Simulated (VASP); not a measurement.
# Electron bands of Cu₂O, by element

Cuprite (Cu₂O) in the cubic space group Pn3̄m, a = 4.308 Å. Computed with PBE in VASP (5 × 5 × 5 k-points). The size of the dots shows how much of each state lies on each element, as shares of the weight projected on atoms.

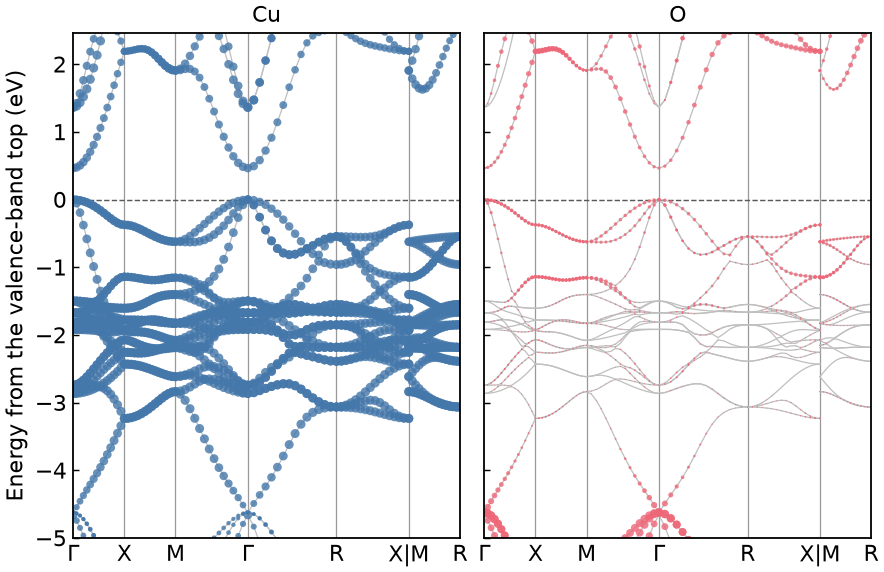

At the valence-band top, at Γ, 86 % of the weight lies on Cu and 14 % on O. At the conduction-band bottom, at Γ, 88 % of the weight lies on Cu and 12 % on O. Both band edges lie at Γ on this path. The gap is 0.47 eV and direct on this path, to within 0.01 eV. PBE as a rule gives too small a gap, so the measured one is probably larger.

Measured cost: 22 s on 4 MPI ranks of Intel Xeon 6975P-C (Granite Rapids), shared host (VASP, SCF and bands, PBE, Cu2O, 6 atoms, k-mesh 5×5×5, cutoff 520 eV).
